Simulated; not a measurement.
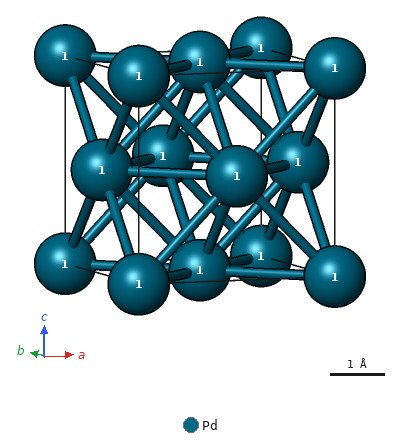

**Figure 1.** The structure as given in the input (ball-and-stick view of the cell 4 times as large as that of the calculation, set on its symmetry axes, seen slightly off an axis; atoms are numbered from 1 in the order of the input).

**Pd: elastic-constant calculation**

- system: Pd (Fm-3m, 1 atom in the cell)
- method: DFT, PBEsol, plane waves, PAW, no spin polarisation

The structure derives from an entry of the Crystallography Open Database. Figures and captions count atoms from 1; the log counts them from 0 in places.

The input:
```yaml
crystal:
  lattice:
    - [0.0, 1.93859592239, 1.93859592239]
    - [1.93859592239, 0.0, 1.93859592239]
    - [1.93859592239, 1.93859592239, 0.0]
  atoms:
    - { symbol: Pd, position: [0.0, 0.0, 0.0] }
kpoints:
  mp_grid: { grid: [22, 22, 22] }
scf:
  occupations: { method: fermi_dirac, width: 0.08 }
  initial_density: { chi_scale: 0.0 }
  mixing: { preconditioner: local_kerker }
hamiltonian:
  xc: pbesol
  pseudopotentials: { kind: paw }
elastic:
  mode: relaxed_ion
  stencil: two_point
  amplitude: 0.005
```

Run on 1 thread of Intel Xeon @ 2.90GHz (Ice Lake), 64 GiB of memory available, shared host.

Launched with:
```bash
dft run input.yaml --threads 1 --pin off --max-ram 2048MiB --backend cpu --events-out ev --progress --plain --runs-dir out
```

Output:
```
Engine: dft, x86_64-unknown-linux-gnu
Pseudopotentials: kind: paw
Pseudopotential: Pd, paw, valence charge 18, recommended cutoff 420 eV (normal), Pd.paw
Functional definition: PBEsol
  exchange = pbesol_x
  correlation = pbesol_c
Crystal: 1 atoms, lattice volume = 14.571 Å³
Basis set: ecut = 420 eV, 283 PW (Γ), exchange–correlation on 40×40×40 points (8 copies of the dense FFT grid, shifted against one another)
Bands: 13, of which v1, the nominal top of the filled ones, is band 9 counted from 1 (8 counted from 0)
Symmetry: 48 space group operations
Space group: Fm-3m (ITA 225), of the structure as read, at distance tolerance 2.4e-5 Å
k-points: 328 of 10648
Non-local potential: Pd, projectors of the file, l = 0: 2, l = 1: 2, l = 2: 2, l = 3: 1
PAW form: soft (Blöchl's): semilocal exchange-correlation on the pseudo side does not see the compensation charge
PAW frozen core: Pd, regenerated for the run's functional, and the local potential with it (the file was generated under x = pbe(κ = 0.804, μ = 0.2195149727645171), c = pbe(β = 0.06672455060314922))
PAW one-centre angular grid: Pd, 590 points (default); XC on 64 Gauss nodes
Initial density: superposition of atomic densities (chi_scale 0, normalization cell)
Initial wavefunctions: pseudopotential atomic-orbital guess
Functional: x = pbesol(κ = 0.804, μ = 0.12345679012345678), c = pbesol(β = 0.046)
SCF iter   1: F=—  HF=-6907.794798 eV  |F-HF|=—  |Δ(HF+E_count)|=         —  Δρ=1.68e-1  dr2=4.08e0  ethr=3.10e-3  ⟨swp⟩=5.0  Hψ=23278  notcnv=0
SCF iter   2: F=—  HF=-6906.745384 eV  |F-HF|=—  |Δ(HF+E_count)|=    1.05e0  Δρ=5.04e-2  dr2=2.87e-1  ethr=3.10e-3  ⟨swp⟩=2.5  Hψ=10496  notcnv=0
SCF iter   3: F=—  HF=-6906.670777 eV  |F-HF|=—  |Δ(HF+E_count)|=   7.46e-2  Δρ=1.76e-2  dr2=1.87e-2  ethr=1.59e-3  ⟨swp⟩=2.1  Hψ=6611  notcnv=0
SCF iter   4: F=—  HF=-6906.668276 eV  |F-HF|=—  |Δ(HF+E_count)|=   2.50e-3  Δρ=1.27e-3  dr2=1.11e-4  ethr=1.04e-4  ⟨swp⟩=2.0  Hψ=5565  notcnv=0
SCF iter   5: F=—  HF=-6906.668275 eV  |F-HF|=—  |Δ(HF+E_count)|=   1.08e-6  Δρ=2.06e-4  dr2=3.74e-6  ethr=6.16e-7  ⟨swp⟩=2.6  Hψ=5810  notcnv=0
SCF iter   6: F=—  HF=-6906.668278 eV  |F-HF|=—  |Δ(HF+E_count)|=   2.68e-6  Δρ=3.40e-5  dr2=1.55e-7  ethr=2.08e-8  ⟨swp⟩=2.0  Hψ=5866  notcnv=0
SCF iter   7: F=—  HF=-6906.668276 eV  |F-HF|=—  |Δ(HF+E_count)|=   2.04e-6  Δρ=2.79e-6  dr2=5.36e-10  ethr=8.59e-10  ⟨swp⟩=2.3  Hψ=5979  notcnv=0
SCF iter   8: F=—  HF=-6906.668276 eV  |F-HF|=—  |Δ(HF+E_count)|=  1.36e-10  Δρ=3.79e-7  dr2=1.17e-11  ethr=2.98e-12  ⟨swp⟩=1.7  Hψ=5090  notcnv=0
SCF iter   9: F=-6906.668276 eV  HF=-6906.668276 eV  |F-HF|=0.00e0  |Δ(HF+E_count)|=  2.73e-12  Δρ=1.79e-8  dr2=3.17e-14  ethr=1.00e-12  ⟨swp⟩=3.1  Hψ=17432  notcnv=0
SCF 1 converged in 9 iterations: F = -6906.668276 eV  dr2 = 3.17e-14
  greatest PAW one-centre occupation: 0.999 electrons in one spin orbital (limit 2), on the Pd atom at site 0 (counted from 0), in its partial waves of l = 0
Crystal: 1 atoms, lattice volume = 14.498 Å³
Symmetry: 16 space group operations
k-points: 834 of 10648
Initial density: handed on by an earlier stage of this run
Initial wavefunctions: those handed on with the density
iter 1 solved again at ethr=7.52e-7 eV; its pass at ethr=3.10e-3 eV (dr2=1.35e-4 eV) is discarded
SCF iter   1: F=—  HF=-6906.668020 eV  |F-HF|=—  |Δ(HF+E_count)|=         —  Δρ=1.18e-3  dr2=8.26e-5  ethr=7.52e-7  ⟨swp⟩=2.0  Hψ=72704  notcnv=0
SCF iter   2: F=—  HF=-6906.668000 eV  |F-HF|=—  |Δ(HF+E_count)|=   2.06e-5  Δρ=5.31e-4  dr2=1.49e-5  ethr=4.59e-7  ⟨swp⟩=1.0  Hψ=10842  notcnv=0
SCF iter   3: F=—  HF=-6906.667995 eV  |F-HF|=—  |Δ(HF+E_count)|=   4.76e-6  Δρ=1.03e-4  dr2=9.94e-7  ethr=8.26e-8  ⟨swp⟩=1.0  Hψ=10852  notcnv=0
SCF iter   4: F=—  HF=-6906.667994 eV  |F-HF|=—  |Δ(HF+E_count)|=   1.22e-6  Δρ=3.40e-5  dr2=5.38e-8  ethr=5.52e-9  ⟨swp⟩=2.2  Hψ=15405  notcnv=0
SCF iter   5: F=—  HF=-6906.667994 eV  |F-HF|=—  |Δ(HF+E_count)|=   8.62e-9  Δρ=3.76e-6  dr2=6.09e-10  ethr=2.99e-10  ⟨swp⟩=2.1  Hψ=17912  notcnv=0
SCF iter   6: F=—  HF=-6906.667994 eV  |F-HF|=—  |Δ(HF+E_count)|=  1.09e-11  Δρ=5.95e-7  dr2=2.19e-11  ethr=3.38e-12  ⟨swp⟩=2.4  Hψ=18029  notcnv=0
SCF iter   7: F=—  HF=-6906.667994 eV  |F-HF|=—  |Δ(HF+E_count)|=  1.82e-12  Δρ=7.53e-8  dr2=6.13e-13  ethr=1.22e-13 (applied; sched 1.00e-12)  ⟨swp⟩=1.5  Hψ=13706  notcnv=0
SCF iter   8: F=-6906.667994 eV  HF=-6906.667994 eV  |F-HF|=3.64e-12  |Δ(HF+E_count)|=  1.82e-12  Δρ=5.85e-9  dr2=1.89e-15  ethr=1.00e-12  ⟨swp⟩=4.0  Hψ=33794  notcnv=0
SCF 2 converged in 8 iterations: F = -6906.667994 eV  dr2 = 1.89e-15
Crystal: 1 atoms, lattice volume = 14.644 Å³
iter 1 solved again at ethr=1.00e-9 eV; its pass at ethr=3.10e-3 eV (dr2=1.81e-7 eV) is discarded
SCF iter   1: F=—  HF=-6906.668000 eV  |F-HF|=—  |Δ(HF+E_count)|=         —  Δρ=2.02e-4  dr2=1.79e-7  ethr=1.00e-9  ⟨swp⟩=2.1  Hψ=71521  notcnv=0
SCF iter   2: F=—  HF=-6906.668002 eV  |F-HF|=—  |Δ(HF+E_count)|=   2.09e-6  Δρ=1.02e-4  dr2=3.69e-8  ethr=9.96e-10  ⟨swp⟩=1.0  Hψ=10842  notcnv=0
SCF iter   3: F=—  HF=-6906.668003 eV  |F-HF|=—  |Δ(HF+E_count)|=   7.25e-7  Δρ=1.05e-5  dr2=1.35e-9  ethr=2.05e-10  ⟨swp⟩=1.0  Hψ=10842  notcnv=0
SCF iter   4: F=—  HF=-6906.668003 eV  |F-HF|=—  |Δ(HF+E_count)|=   6.89e-9  Δρ=6.40e-7  dr2=1.84e-11  ethr=7.50e-12  ⟨swp⟩=2.4  Hψ=16232  notcnv=0
SCF iter   5: F=—  HF=-6906.668003 eV  |F-HF|=—  |Δ(HF+E_count)|=  3.64e-12  Δρ=9.50e-8  dr2=4.88e-13  ethr=1.02e-13 (applied; sched 1.00e-12)  ⟨swp⟩=1.2  Hψ=11446  notcnv=0
SCF iter   6: F=-6906.668003 eV  HF=-6906.668003 eV  |F-HF|=1.82e-12  |Δ(HF+E_count)|=  1.82e-12  Δρ=5.90e-9  dr2=2.16e-15  ethr=1.00e-12  ⟨swp⟩=4.0  Hψ=33302  notcnv=0
SCF 3 converged in 6 iterations: F = -6906.668003 eV  dr2 = 2.16e-15
Symmetry: 8 space group operations
k-points: 1530 of 10648
iter 1 solved again at ethr=6.64e-7 eV; its pass at ethr=3.10e-3 eV (dr2=1.20e-4 eV) is discarded
SCF iter   1: F=—  HF=-6906.668202 eV  |F-HF|=—  |Δ(HF+E_count)|=         —  Δρ=1.17e-3  dr2=6.27e-5  ethr=6.64e-7  ⟨swp⟩=2.0  Hψ=131209  notcnv=0
SCF iter   2: F=—  HF=-6906.668186 eV  |F-HF|=—  |Δ(HF+E_count)|=   1.59e-5  Δρ=4.22e-4  dr2=8.41e-6  ethr=3.48e-7  ⟨swp⟩=1.0  Hψ=19890  notcnv=0
SCF iter   3: F=—  HF=-6906.668184 eV  |F-HF|=—  |Δ(HF+E_count)|=   2.73e-6  Δρ=7.66e-5  dr2=1.64e-7  ethr=4.67e-8  ⟨swp⟩=1.0  Hψ=19890  notcnv=0
SCF iter   4: F=—  HF=-6906.668182 eV  |F-HF|=—  |Δ(HF+E_count)|=   2.06e-6  Δρ=6.46e-6  dr2=1.13e-9  ethr=9.11e-10  ⟨swp⟩=1.0  Hψ=19890  notcnv=0
SCF iter   5: F=—  HF=-6906.668182 eV  |F-HF|=—  |Δ(HF+E_count)|=  8.11e-10  Δρ=4.37e-7  dr2=1.99e-11  ethr=6.30e-12  ⟨swp⟩=2.6  Hψ=31758  notcnv=0
SCF iter   6: F=—  HF=-6906.668182 eV  |F-HF|=—  |Δ(HF+E_count)|=  5.46e-12  Δρ=2.26e-7  dr2=2.72e-12  ethr=1.10e-13 (applied; sched 1.00e-12)  ⟨swp⟩=2.4  Hψ=30325  notcnv=0
SCF iter   7: F=-6906.668182 eV  HF=-6906.668182 eV  |F-HF|=0.00e0  |Δ(HF+E_count)|=  3.64e-12  Δρ=5.74e-8  dr2=9.75e-14  ethr=1.00e-12  ⟨swp⟩=3.0  Hψ=77362  notcnv=0
SCF 4 converged in 7 iterations: F = -6906.668182 eV  dr2 = 9.75e-14
iter 1 solved again at ethr=6.03e-10 eV; its pass at ethr=3.10e-3 eV (dr2=1.09e-7 eV) is discarded
SCF iter   1: F=—  HF=-6906.668180 eV  |F-HF|=—  |Δ(HF+E_count)|=         —  Δρ=1.73e-4  dr2=1.07e-7  ethr=6.03e-10  ⟨swp⟩=1.6  Hψ=124656  notcnv=0
SCF iter   2: F=—  HF=-6906.668181 eV  |F-HF|=—  |Δ(HF+E_count)|=   1.40e-6  Δρ=8.75e-5  dr2=2.37e-8  ethr=5.95e-10  ⟨swp⟩=1.0  Hψ=19890  notcnv=0
SCF iter   3: F=—  HF=-6906.668182 eV  |F-HF|=—  |Δ(HF+E_count)|=   4.93e-7  Δρ=6.15e-6  dr2=5.44e-10  ethr=1.32e-10  ⟨swp⟩=1.0  Hψ=19890  notcnv=0
SCF iter   4: F=—  HF=-6906.668182 eV  |F-HF|=—  |Δ(HF+E_count)|=   2.09e-9  Δρ=2.72e-7  dr2=2.31e-12  ethr=3.02e-12  ⟨swp⟩=2.3  Hψ=29582  notcnv=0
SCF iter   5: F=-6906.668182 eV  HF=-6906.668182 eV  |F-HF|=1.82e-12  |Δ(HF+E_count)|=  1.82e-12  Δρ=3.57e-8  dr2=7.85e-14  ethr=1.00e-12  ⟨swp⟩=4.0  Hψ=68152  notcnv=0
SCF 5 converged in 5 iterations: F = -6906.668182 eV  dr2 = 7.85e-14
SCF converged after 9 iterations
Free energy (F): -6906.668276 eV
Harris-Foulkes:  -6906.668276 eV  (|F-HF|=0.00e0)
Internal energy: -6906.623532 eV  (E = F + TS)
E sigma→0 (E₀):  -6906.645904 eV
Entropy (-TS):   -0.044744 eV (-44.744 meV/atom)
Fermi energy:    20.005003 eV
--- Per-component energies (eV) ---
  E_band       = -134.083525
  E_kinetic    = 513.589521
  E_local      = -1731.208756  (includes V_loc(G=0)·N_el)
  E_nonlocal   = 219.191559
  E_hartree    = 702.575871
  E_xc         = -167.806779
  E_vxc        = -211.340700  (∫ρ·V_xc dr)
  E_paw        = -3684.749864  (= ΣΔE_a)
  E_vpaw       = -329.467138  (= ΣTr[D̂ρ^β])
  E_aug_tail   = 0.000246  (compensation charges beyond the density's cutoff)
  E_ewald      = -2758.517854
  E_core_change = 0.302524  (= ΣΔE_core)
  E_smearing   = -0.044744  (= −TS)
  E_closure    = 0.000000  (closes the sum)
  Σ components = -6906.668276   (vs F -6906.668276, Δ=0.00e0)
--- Forces (eV/Å), atoms counted from 1 ---
  atom   1  Pd    -0.00000000     0.00000000     0.00000000
  max |Σ_I F_I| component: 3.29e-32 eV/Å
--- Stress (GPa, compression-positive) ---
        0.004935       0.000000       0.000000
        0.000000       0.004935       0.000000
        0.000000       0.000000       0.004935
  P = ⅓ Tr σ = 0.0049 GPa (0.049 kbar)
--- Band table (eV; the first three rows and the last of 328) ---
  k-point 0: bands = ["-64.1295", "-29.6357", "-29.6357", "-29.6357", "12.6346", "17.0691", "17.0691", "17.0691", "18.7337", "18.7337", "36.9237", "41.6893", "41.6893"]
  k-point 1: bands = ["-64.1283", "-29.6447", "-29.6370", "-29.6370", "12.7112", "17.0407", "17.0963", "17.0963", "18.7202", "18.7202", "37.0092", "41.1872", "41.7802"]
  k-point 2: bands = ["-64.1249", "-29.6707", "-29.6406", "-29.6406", "12.9355", "16.9649", "17.1711", "17.1711", "18.6872", "18.6872", "37.2310", "40.0527", "42.0444"]
  k-point 327: bands = ["-64.0522", "-29.9399", "-29.9046", "-29.8009", "15.5054", "16.2033", "16.8253", "18.6624", "20.2913", "28.2685", "29.4889", "30.3443", "31.6508"]
--- Elastic constants: 2 strain directions × 2 members + reference (group order 48) ---
  dense FFT box of the reference and of every strained cell: 20×20×20
  strains applied: 11, 23; error gains: componentwise 1.00 (the most a stress slope's error grows in a printed constant), spectral 1.73 (1 for all six strains in a standard setting)
  C = ∂σ_k/∂η_j (tension-positive GPa; Voigt order 11 22 33 23 13 12):
       243.639    182.676    182.676     -0.000      0.000     -0.000
       182.676    243.639    182.676     -0.000     -0.000      0.000
       182.676    182.676    243.639     -0.000      0.000      0.000
         0.000      0.000      0.000     82.415      0.000     -0.000
        -0.000     -0.000      0.000     -0.000     82.415      0.000
        -0.000      0.000     -0.000      0.000     -0.000     82.415
  reference stress σ⁰ (GPa):     -0.005     -0.005     -0.005     -0.000     -0.000     -0.000
  C* (energy form; C + prestress term) asymmetry max|C*_kj − C*_jk| = 8.527e-14 GPa — a small one proves nothing (zero by symmetry where the batch's group is 432, −43m or m−3m); a large one is finite-difference/SCF noise where every solve meets its electron count
  moduli (Voigt/Reuss/Hill, GPa): K = 203.00/203.00/203.00   G = 61.64/49.01/55.33   E = 152.16   ν = 0.375
  mechanically stable: yes (min eigenvalue of sym C = 60.96 GPa)
  strain η (Voigt 11):  stress-route row diagonal C_11 = 243.64 GPa, energy-path curvature d²(F+E_count+ΔE)/dδ²/Ω₀ = 243.71 GPa
         δ    σ_11 (GPa)             F (eV)   n_scf  n_hpsi   n_pw
    -5.000e-3      -1.2419       -6906.6679937       8  203424    296   relax 0 steps, max|allowed force component| 0.00e0 eV/Å
     5.000e-3       1.1945       -6906.6680032       6  164343    302   relax 0 steps, max|allowed force component| 0.00e0 eV/Å
  strain η (Voigt 23):  stress-route row diagonal C_44 = 82.42 GPa, energy-path curvature d²(F+E_count+ΔE)/dδ²/Ω₀ = 82.50 GPa
         δ    σ_23 (GPa)             F (eV)   n_scf  n_hpsi   n_pw
    -5.000e-3      -0.4121       -6906.6681817       7  349010    298   relax 0 steps, max|allowed force component| 0.00e0 eV/Å
     5.000e-3       0.4121       -6906.6681817       5  280798    298   relax 0 steps, max|allowed force component| 0.00e0 eV/Å
```

File elastic.tsv:
```
# convention: tension-positive GPa; Voigt order 11 22 33 23 13 12; engineering shear strains; stresses and constants hold the Pulay correction, whose part of sigma0, of c and of each member's stress the lines and columns named pulay_correction_..._gpa give (of
# sigma0_gpa = -4.9348251172e-3 -4.9348251172e-3 -4.9348251172e-3 -5.5586668393e-16 -4.1690001295e-16 -1.5749556045e-15
# pulay_correction_sigma0_gpa = -4.5019864828e-2 -4.5019864828e-2 -4.5019864828e-2 9.0473093088e-20 -0.0000000000e0 1.4701877627e-19
# c_energy_asymmetry_gpa = 8.5265128291e-14
# group_order = 48
# error_gain_componentwise = 1.0000000000e0	error_gain_spectral = 1.7320508076e0
# k_voigt_gpa = 2.0299684430e2	k_reuss_gpa = 2.0299684430e2	k_hill_gpa = 2.0299684430e2
# g_voigt_gpa = 6.1641983048e1	g_reuss_gpa = 4.9013104571e1	g_hill_gpa = 5.5327543809e1
# youngs_gpa = 1.5215881474e2	poisson = 3.7507292271e-1
# min_eigenvalue_gpa = 6.0963961934e1	stable = true
# k	c_k1_gpa	c_k2_gpa	c_k3_gpa	c_k4_gpa	c_k5_gpa	c_k6_gpa	c_energy_k1_gpa	c_energy_k2_gpa	c_energy_k3_gpa	c_energy_k4_gpa	c_energy_k5_gpa	c_energy_k6_gpa	pulay_correction_c_k1_gpa	pulay_correction_c_k2_gpa	pulay_correction_c_k3_gpa	pulay_correction_c_k4_gpa	pu
```

Results in brief:

| quantity | value |
| --- | --- |
| outcome | converged |
| space group (tolerance 0.01 Å) | Fm-3m (225) |
| electrons treated | 18 |
| free energy | −6906.6683 eV |
| Fermi energy | 20.005 eV |
| pressure | 0.00 GPa |
| largest force (length of the vector) | under 0.001 eV/Å |
| wall time | 50 s |
| peak memory | 0.58 GiB |

Settings chosen away from the usual ones: scf.initial_density.chi_scale = 0.0, scf.mixing.preconditioner = "local_kerker".
